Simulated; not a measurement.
# Geometry relaxation, with input and output: GdSF (part 1 of 5)

System: GdSF (disordered cell, 18 atoms in the cell).
Method: DFT PBEsol, scalar-relativistic, plane waves, PAW, spin-polarised.

The structure derives from an entry of the Crystallography Open Database. It belongs to a series of runs on one base structure; here: the quenched cell relaxed, volume free. Figures and captions count atoms from 1; the log counts them from 0 in places.

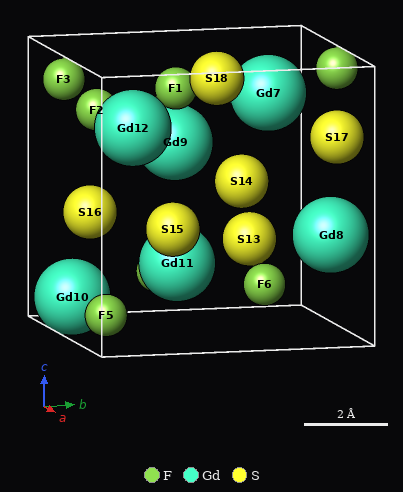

Figure 1. The starting structure (spheres-only view of the cell of the calculation, seen slightly off an axis; atoms are numbered from 1 in the order of the input). An atom can appear more than once, as a periodic image.

Input
```yaml
crystal:
  lattice:
    - [6.818715729, 0.0, 0.0]
    - [0.0, 6.818715729, 0.0]
    - [0.0, 0.0, 6.818715729]
  atoms:
    - { symbol: F, position: [0.3982376553, 0.4338100223, 0.8572137456] }
    - { symbol: F, position: [0.1097259996, 0.2214972068, 0.7459747746] }
    - { symbol: F, position: [0.3790124577, 0.0286469402, 0.9017158215] }
    - { symbol: F, position: [0.2066257178, 0.4172900296, 0.1745959485] }
    - { symbol: F, position: [0.6579819855, 0.1081937406, 0.0949023803] }
    - { symbol: F, position: [0.5050713174, 0.7297015175, 0.1586392551] }
    - { symbol: Gd, position: [0.5648070767, 0.7266292464, 0.8528108138], spin: 7.53 }
    - { symbol: Gd, position: [0.7212996353, 0.9136248358, 0.3605023976], spin: 7.53 }
    - { symbol: Gd, position: [0.1083118409, 0.5073017069, 0.6183432331], spin: 7.53 }
    - { symbol: Gd, position: [0.1094909738, 0.1322247612, 0.080421392], spin: 7.53 }
    - { symbol: Gd, position: [0.5296063773, 0.4027090591, 0.2513202068], spin: 7.53 }
    - { symbol: Gd, position: [0.6634290051, 0.204315952, 0.7624150876], spin: 7.53 }
    - { symbol: S, position: [0.0522784049, 0.7962800697, 0.2527377432] }
    - { symbol: S, position: [0.4419568192, 0.6629769761, 0.5211432843] }
    - { symbol: S, position: [0.8494445534, 0.300909932, 0.4233327732] }
    - { symbol: S, position: [0.3524355569, 0.1314639352, 0.4188690264] }
    - { symbol: S, position: [0.8959391027, 0.8896012455, 0.7367298341] }
    - { symbol: S, position: [0.8263148969, 0.4681974837, 0.9533731411] }
basis:
  ecutwfc: 420
kpoints:
  mp_grid: { grid: [1, 1, 1] }
hamiltonian:
  xc: pbesol
scf:
  occupations: { method: gaussian, width: 0.05 }
  lower_state_search: "off"
output:
  forces: true
  stress: true
  eigenvalues: true
  populations: true
magnetization:
  spin_polarized: true
relax:
  adjacent_minimum: "off"
  f_tol: 0.05
  max_steps: 45
  cell: { stress_tol: 0.3, fix: [shape] }
```

Machine: 8 threads of Arm Neoverse V1, 24 GiB of memory available, shared host.

Launched with:
```bash
dft run input.yaml --threads 8 --pin off --max-ram 14336MiB --backend cpu --events-out ev --progress --plain --runs-dir out
```

Log
```
Gd: projections on atomic orbitals take those of the free atom [Kr 4d10] 4f7 5s2 5p6 5d1 6s2, of charge +0.00 (hamiltonian.pseudopotentials.projection_atoms); the dataset's partial waves leave at most 2.5e-4 of an orbital's norm unspanned inside its sphere
Engine: dft, aarch64-unknown-linux-gnu
Pseudopotentials: kind: paw
Pseudopotential: F, paw, valence charge 7, recommended cutoff 420 eV (normal), F.paw
Pseudopotential: Gd, paw, valence charge 18, recommended cutoff 420 eV (normal), Gd.paw
Pseudopotential: S, paw, valence charge 6, recommended cutoff 420 eV (normal), S.paw
Functional definition: PBEsol
  exchange = pbesol_x
  correlation = pbesol_c
Crystal: 18 atoms, lattice volume = 317.035 Å³
Basis set: ecut = 420 eV, 6187 PW (Γ), exchange–correlation on 96×96×96 points (8 copies of the dense FFT grid, shifted against one another)
Bands: 139, of which v1, the nominal top of the filled ones, is band 93 counted from 1 (92 counted from 0)
Symmetry: 1 space group operations
Space group: P1 (ITA 1), of the structure as read, at distance tolerance 6.8e-5 Å
Magnetic group: BNS 1.1 (UNI 1), of the structure as read, at distance tolerance 6.8e-5 Å
k-points: 1
Non-local potential: F, projectors of the file, l = 0: 2, l = 1: 2, l = 2: 1
Non-local potential: Gd, projectors of the file, l = 0: 3, l = 1: 2, l = 2: 2, l = 3: 3
Non-local potential: S, projectors of the file, l = 0: 2, l = 1: 2, l = 2: 2
PAW form: soft (Blöchl's): semilocal exchange-correlation on the pseudo side does not see the compensation charge
PAW frozen core: F, regenerated for the run's functional, and the local potential with it (the file was generated under x = pbe(κ = 0.804, μ = 0.2195149727645171), c = pbe(β = 0.06672455060314922))
PAW frozen core: Gd, regenerated for the run's functional, and the local potential with it (the file was generated under x = pbe(κ = 0.804, μ = 0.2195149727645171), c = pbe(β = 0.06672455060314922))
PAW frozen core: S, regenerated for the run's functional, and the local potential with it (the file was generated under x = pbe(κ = 0.804, μ = 0.2195149727645171), c = pbe(β = 0.06672455060314922))
PAW one-centre angular grid: F, 110 points (default); XC on 64 Gauss nodes
PAW one-centre angular grid: Gd, 590 points (default); XC on 64 Gauss nodes
PAW one-centre angular grid: S, 110 points (default); XC on 64 Gauss nodes
Initial density: superposition of atomic densities (chi_scale 0.1, normalization cell, long waves kept (reshape's long-wave potential 0.72 eV rms))
Starting moments: Σ|m| = 45.18 μB on 6 of 18 sites
Initial wavefunctions: pseudopotential atomic-orbital guess
Functional: x = pbesol(κ = 0.804, μ = 0.12345679012345678), c = pbesol(β = 0.046)
SCF iter   1: F=—  HF=-65743.011039 eV  |F-HF|=—  |Δ(HF+E_count)|=         —  Δρ=6.87e-1 (↑3.61e-1 ↓6.87e-1)  dr2=4.36e3  dr2_m=1.74e2  M=8.000 μB ∫|m|=10.471 μB  β_m=0.02  ethr=3.10e-3  ⟨swp⟩=6.0  Hψ=1092  notcnv=0
Mixer restart at iter 1: flushing history
preconditioner: auto → Resta (q_TF=auto, 2.496 Å⁻¹)  ε∞=5.8  [insulator: Δε(μ)=0.322 eV  Ē_g=12.574 eV  σ=0.050 eV  W_gap=1.00  n_scr=80 (ndim 8)  ℏωp=27.5 eV  f_vac=0.003  D(μ)=0.00/eV (n_scr^D=0)  ε∞_Penn≈5.8]
spin=Collinear: Resta preconditioning applied to the charge; magnetization (m = ρ↑ − ρ↓) channel mixes plain (no charge-response kernel on spin).
SCF iter   2: F=—  HF=-65635.522121 eV  |F-HF|=—  |Δ(HF+E_count)|=    1.07e2  Δρ=5.94e-1 (↑3.34e-1 ↓5.94e-1)  dr2=3.44e3  dr2_m=1.26e2  M=12.578 μB ∫|m|=14.047 μB  β_m=0.00  ethr=3.10e-3  ⟨swp⟩=3.5  Hψ=603  notcnv=0  defer=42
Mixer restart at iter 2: flushing history
preconditioner: auto → Kerker (q_TF=auto, 2.496 Å⁻¹)  [metal: Δε(μ)=0.031 eV  Ē_g=11.606 eV  σ=0.050 eV  W_gap=0.33  n_scr=80 (ndim 8)  ℏωp=27.5 eV  f_vac=0.003  D(μ)=45.09/eV (n_scr^D=738)]
spin=Collinear: Kerker preconditioning applied to the charge; magnetization (m = ρ↑ − ρ↓) channel mixes plain (no charge-response kernel on spin).
SCF iter   3: F=—  HF=-65628.014902 eV  |F-HF|=—  |Δ(HF+E_count)|=    7.51e0  Δρ=5.80e-1 (↑3.30e-1 ↓5.80e-1)  dr2=3.33e3  dr2_m=1.20e2  M=13.681 μB ∫|m|=14.953 μB  β_m=0.00  ethr=3.10e-3  ⟨swp⟩=1.0  Hψ=320  notcnv=0  defer=42
Mixer restart at iter 3: flushing history
SCF iter   4: F=—  HF=-65616.954922 eV  |F-HF|=—  |Δ(HF+E_count)|=    1.11e1  Δρ=5.31e-1 (↑3.22e-1 ↓5.31e-1)  dr2=3.08e3  dr2_m=9.19e1  M=15.992 μB ∫|m|=16.954 μB  β_m=0.01  ethr=3.10e-3  ⟨swp⟩=2.0  Hψ=279  notcnv=0  defer=42
Mixer restart at iter 4: flushing history
SCF iter   5: F=—  HF=-65593.725572 eV  |F-HF|=—  |Δ(HF+E_count)|=    2.32e1  Δρ=4.50e-1 (↑3.05e-1 ↓4.50e-1)  dr2=2.61e3  dr2_m=5.91e1  M=19.736 μB ∫|m|=20.540 μB  β_m=0.03  ethr=3.10e-3  ⟨swp⟩=2.0  Hψ=400  notcnv=0  defer=42
Mixer restart at iter 5: flushing history
SCF iter   6: F=—  HF=-65554.138037 eV  |F-HF|=—  |Δ(HF+E_count)|=    3.96e1  Δρ=3.55e-1 (↑2.52e-1 ↓3.55e-1)  dr2=1.47e3  dr2_m=6.87e1  M=30.005 μB ∫|m|=31.073 μB  β_m=0.02  ethr=3.10e-3  ⟨swp⟩=6.5  Hψ=657  notcnv=0  defer=42
Mixer restart at iter 6: flushing history
SCF iter   7: F=—  HF=-65541.659297 eV  |F-HF|=—  |Δ(HF+E_count)|=    1.25e1  Δρ=2.27e-1 (↑2.27e-1 ↓2.10e-1)  dr2=7.87e2  dr2_m=4.08e1  M=34.030 μB ∫|m|=35.048 μB  β_m=0.03  ethr=3.10e-3  ⟨swp⟩=4.5  Hψ=430  notcnv=0  defer=41
Mixer restart at iter 7: flushing history
SCF iter   8: F=—  HF=-65529.660268 eV  |F-HF|=—  |Δ(HF+E_count)|=    1.20e1  Δρ=1.98e-1 (↑1.88e-1 ↓1.98e-1)  dr2=3.61e2  dr2_m=6.83e1  M=39.999 μB ∫|m|=40.759 μB  β_m=0.11  ethr=3.10e-3  ⟨swp⟩=3.5  Hψ=432  notcnv=0  defer=41
Mixer restart at iter 8: flushing history
SCF iter   9: F=—  HF=-65524.028044 eV  |F-HF|=—  |Δ(HF+E_count)|=    5.63e0  Δρ=1.83e-1 (↑1.66e-1 ↓1.83e-1)  dr2=2.47e2  dr2_m=6.24e1  M=40.000 μB ∫|m|=41.152 μB  β_m=1.00  ethr=3.10e-3  ⟨swp⟩=2.5  Hψ=373  notcnv=0  defer=41
SCF iter  10: F=—  HF=-65527.958487 eV  |F-HF|=—  |Δ(HF+E_count)|=    3.93e0  Δρ=3.63e-1 (↑1.07e-1 ↓3.63e-1)  dr2=9.67e2  dr2_m=6.91e1  M=31.018 μB ∫|m|=32.110 μB  β_m=0.30  ethr=3.10e-3  ⟨swp⟩=6.5  Hψ=704  notcnv=0  defer=41
SCF iter  11: F=—  HF=-65508.767422 eV  |F-HF|=—  |Δ(HF+E_count)|=    1.92e1  Δρ=2.04e-1 (↑7.21e-2 ↓2.04e-1)  dr2=1.84e2  dr2_m=3.60e1  M=36.805 μB ∫|m|=38.049 μB  β_m=0.30  ethr=3.10e-3  ⟨swp⟩=5.0  Hψ=665  notcnv=0  defer=41
SCF iter  12: F=—  HF=-65514.629335 eV  |F-HF|=—  |Δ(HF+E_count)|=    5.86e0  Δρ=3.11e-1 (↑3.11e-1 ↓1.53e-1)  dr2=7.64e2  dr2_m=5.45e1  M=28.000 μB ∫|m|=28.393 μB  β_m=0.30  ethr=3.10e-3  ⟨swp⟩=6.5  Hψ=639  notcnv=0  defer=41
SCF iter  13: F=—  HF=-65509.533584 eV  |F-HF|=—  |Δ(HF+E_count)|=    5.10e0  Δρ=1.33e-1 (↑1.11e-1 ↓1.33e-1)  dr2=1.94e1  dr2_m=4.10e1  M=42.000 μB ∫|m|=42.057 μB  β_m=1.00  ethr=3.10e-3  ⟨swp⟩=4.5  Hψ=617  notcnv=0  defer=38
SCF iter  14: F=—  HF=-65501.511542 eV  |F-HF|=—  |Δ(HF+E_count)|=    8.02e0  Δρ=2.17e-2 (↑1.69e-2 ↓2.17e-2)  dr2=8.95e0  dr2_m=2.24e-1  M=42.000 μB ∫|m|=42.099 μB  β_m=1.00  ethr=3.10e-3  ⟨swp⟩=4.5  Hψ=603  notcnv=0  defer=38
SCF iter  15: F=—  HF=-65504.318934 eV  |F-HF|=—  |Δ(HF+E_count)|=    2.81e0  Δρ=1.03e-2 (↑1.03e-2 ↓9.75e-3)  dr2=2.49e0  dr2_m=1.89e-2  M=42.000 μB ∫|m|=42.087 μB  β_m=0.30  ethr=3.10e-3  ⟨swp⟩=4.0  Hψ=561  notcnv=0  defer=42
Mixer restart at iter 15: flushing history
spin-set hold released at iteration 15 (site moments contracting): the magnetisation degrees of freedom join the quasi-Newton model from the next iteration; the mixer history was flushed
SCF iter  16: F=—  HF=-65506.821624 eV  |F-HF|=—  |Δ(HF+E_count)|=    2.50e0  Δρ=7.77e-3 (↑7.77e-3 ↓7.66e-3)  dr2=1.99e0  dr2_m=8.58e-3  M=42.000 μB ∫|m|=42.128 μB  β_m=0.63  ethr=1.34e-3  ⟨swp⟩=2.5  Hψ=495  notcnv=0  defer=42
SCF iter  17: F=—  HF=-65509.587525 eV  |F-HF|=—  |Δ(HF+E_count)|=    2.77e0  Δρ=3.58e-2 (↑6.41e-3 ↓3.58e-2)  dr2=6.87e0  dr2_m=7.42e-1  M=41.474 μB ∫|m|=41.611 μB  β_m=0.45  ethr=1.07e-3  ⟨swp⟩=4.0  Hψ=567  notcnv=0  defer=42
SCF iter  18: F=—  HF=-65509.250123 eV  |F-HF|=—  |Δ(HF+E_count)|=   3.37e-1  Δρ=5.38e-3 (↑3.26e-3 ↓5.38e-3)  dr2=8.70e-1  dr2_m=9.96e-3  M=42.000 μB ∫|m|=42.132 μB  β_m=0.48  ethr=1.07e-3  ⟨swp⟩=4.5  Hψ=582  notcnv=0  defer=42
SCF iter  19: F=—  HF=-65509.150029 eV  |F-HF|=—  |Δ(HF+E_count)|=   1.00e-1  Δρ=3.78e-3 (↑2.58e-3 ↓3.78e-3)  dr2=5.59e-1  dr2_m=6.88e-3  M=42.000 μB ∫|m|=42.137 μB  β_m=0.70  ethr=4.68e-4  ⟨swp⟩=2.5  Hψ=422  notcnv=0  defer=42
SCF iter  20: F=—  HF=-65509.060381 eV  |F-HF|=—  |Δ(HF+E_count)|=   8.96e-2  Δρ=2.63e-3 (↑1.81e-3 ↓2.63e-3)  dr2=2.29e-1  dr2_m=1.29e-3  M=42.000 μB ∫|m|=42.116 μB  β_m=0.69  ethr=3.00e-4  ⟨swp⟩=4.0  Hψ=451  notcnv=0  defer=42
SCF iter  21: F=—  HF=-65509.003382 eV  |F-HF|=—  |Δ(HF+E_count)|=   5.70e-2  Δρ=1.58e-3 (↑8.71e-4 ↓1.58e-3)  dr2=1.80e-2  dr2_m=1.31e-3  M=42.000 μB ∫|m|=42.116 μB  β_m=0.61  ethr=1.23e-4  ⟨swp⟩=4.5  Hψ=568  notcnv=0  defer=42
SCF iter  22: F=—  HF=-65508.999490 eV  |F-HF|=—  |Δ(HF+E_count)|=   3.89e-3  Δρ=9.84e-4 (↑4.85e-4 ↓9.84e-4)  dr2=7.12e-3  dr2_m=7.73e-4  M=42.000 μB ∫|m|=42.116 μB  β_m=0.77  ethr=9.70e-6  ⟨swp⟩=2.5  Hψ=505  notcnv=0  defer=42
SCF iter  23: F=—  HF=-65509.000064 eV  |F-HF|=—  |Δ(HF+E_count)|=   5.74e-4  Δρ=5.96e-4 (↑2.91e-4 ↓5.96e-4)  dr2=2.62e-3  dr2_m=1.79e-4  M=42.000 μB ∫|m|=42.117 μB  β_m=0.75  ethr=3.83e-6  ⟨swp⟩=2.0  Hψ=461  notcnv=0  defer=42
SCF iter  24: F=—  HF=-65508.999698 eV  |F-HF|=—  |Δ(HF+E_count)|=   3.67e-4  Δρ=3.56e-4 (↑2.14e-4 ↓3.56e-4)  dr2=9.50e-4  dr2_m=5.79e-5  M=42.000 μB ∫|m|=42.119 μB  β_m=0.69  ethr=1.41e-6  ⟨swp⟩=2.0  Hψ=450  notcnv=0  defer=42
SCF iter  25: F=—  HF=-65508.999590 eV  |F-HF|=—  |Δ(HF+E_count)|=   1.08e-4  Δρ=2.14e-4 (↑7.69e-5 ↓2.14e-4)  dr2=3.94e-4  dr2_m=2.97e-5  M=42.000 μB ∫|m|=42.119 μB  β_m=0.85  ethr=5.11e-7  ⟨swp⟩=2.0  Hψ=397  notcnv=0  defer=42
SCF iter  26: F=—  HF=-65508.999588 eV  |F-HF|=—  |Δ(HF+E_count)|=   1.40e-6  Δρ=1.02e-4 (↑7.63e-5 ↓1.02e-4)  dr2=1.18e-4  dr2_m=1.27e-6  M=42.000 μB ∫|m|=42.120 μB  β_m=0.73  ethr=2.12e-7  ⟨swp⟩=2.0  Hψ=422  notcnv=0  defer=42
SCF iter  27: F=—  HF=-65508.999575 eV  |F-HF|=—  |Δ(HF+E_count)|=   1.36e-5  Δρ=4.76e-5 (↑4.15e-5 ↓4.76e-5)  dr2=3.90e-5  dr2_m=2.18e-7  M=42.000 μB ∫|m|=42.120 μB  β_m=0.67  ethr=6.33e-8  ⟨swp⟩=2.0  Hψ=488  notcnv=0  defer=42
SCF iter  28: F=—  HF=-65508.999528 eV  |F-HF|=—  |Δ(HF+E_count)|=   4.70e-5  Δρ=1.99e-5 (↑1.65e-5 ↓1.99e-5)  dr2=1.25e-5  dr2_m=7.76e-8  M=42.000 μB ∫|m|=42.120 μB  β_m=0.69  ethr=2.10e-8  ⟨swp⟩=2.0  Hψ=376  notcnv=0  defer=42
SCF iter  29: F=—  HF=-65508.999528 eV  |F-HF|=—  |Δ(HF+E_count)|=   3.65e-7  Δρ=1.12e-5 (↑9.77e-6 ↓1.12e-5)  dr2=5.59e-6  dr2_m=1.94e-8  M=42.000 μB ∫|m|=42.120 μB  β_m=0.85  ethr=6.72e-9  ⟨swp⟩=2.5  Hψ=407  notcnv=0  defer=42
SCF iter  30: F=—  HF=-65508.999529 eV  |F-HF|=—  |Δ(HF+E_count)|=   7.94e-7  Δρ=1.19e-5 (↑9.52e-6 ↓1.19e-5)  dr2=2.96e-6  dr2_m=1.19e-8  M=42.000 μB ∫|m|=42.120 μB  β_m=0.73  ethr=3.01e-9  ⟨swp⟩=2.0  Hψ=414  notcnv=0  defer=42
SCF iter  31: F=—  HF=-65508.999528 eV  |F-HF|=—  |Δ(HF+E_count)|=   3.27e-7  Δρ=7.60e-6 (↑5.97e-6 ↓7.60e-6)  dr2=1.34e-6  dr2_m=8.85e-9  M=42.000 μB ∫|m|=42.120 μB  β_m=0.65  ethr=1.59e-9  ⟨swp⟩=2.0  Hψ=414  notcnv=0  defer=42
SCF iter  32: F=—  HF=-65508.999528 eV  |F-HF|=—  |Δ(HF+E_count)|=   1.88e-7  Δρ=3.27e-6 (↑3.04e-6 ↓3.27e-6)  dr2=5.66e-7  dr2_m=1.29e-9  M=42.000 μB ∫|m|=42.120 μB  β_m=0.79  ethr=7.19e-10  ⟨swp⟩=2.5  Hψ=355  notcnv=0  defer=42
SCF iter  33: F=—  HF=-65508.999528 eV  |F-HF|=—  |Δ(HF+E_count)|=   6.53e-8  Δρ=2.88e-6 (↑2.82e-6 ↓2.88e-6)  dr2=1.14e-7  dr2_m=5.91e-10  M=42.000 μB ∫|m|=42.120 μB  β_m=0.68  ethr=3.04e-10  ⟨swp⟩=2.0  Hψ=414  notcnv=0  defer=42
SCF iter  34: F=-65508.999528 eV  HF=-65508.999528 eV  |F-HF|=3.05e-8  |Δ(HF+E_count)|=   2.57e-8  Δρ=1.31e-6 (↑1.06e-6 ↓1.31e-6)  dr2=3.81e-8  dr2_m=8.05e-10  M=42.000 μB ∫|m|=42.120 μB  ethr=5.38e-11  ⟨swp⟩=14.5  Hψ=1645  notcnv=0
SCF 1 converged in 34 iterations: F = -65508.999528 eV  dr2 = 3.81e-8
  greatest PAW one-centre occupation: 0.999 electrons in one spin orbital (limit 2), on the Gd atom at site 6 (counted from 0), in its partial waves of l = 0
relax step   1: F+E_penalty+E_count = -65508.99952810 eV  Δ(F+E_penalty+E_count) = +0.000e0 eV  max|allowed force component| = 1.645e0 eV/Å  Δτ_max = 0.0000 Å  P = +7.808 GPa  Ω = 317.035 Å³  fix = [alpha, beta, gamma, b/a, c/a]  reactions: b/a +1.574, c/a +1.431 GPa; alpha +1.387, beta -0.862, gamma -3.701 GPa/rad  (34 SCF iters, dr2 threshold 1.00e-7 eV, accepted)
Crystal: 18 atoms, lattice volume = 351.458 Å³
Basis set: ecut = 420 eV, 6931 PW (Γ), exchange–correlation on 96×96×96 points (8 copies of the dense FFT grid, shifted against one another)
Initial density: handed on by an earlier stage of this run
Starting moments: Σ|m| = 45.18 μB on 6 of 18 sites; this step starts from the density that it was given
Initial wavefunctions: those handed on with the density
iter 1 solved again at ethr=1.88e-3 eV; its pass at ethr=3.10e-3 eV (dr2=3.50e0 eV) is discarded
```

Run time: the PBEsol cell relaxation behind this (18 atoms in its input) took 55 s of wall time on 8 threads of Arm Neoverse V1. The machine was shared with other jobs. The program was a development build.
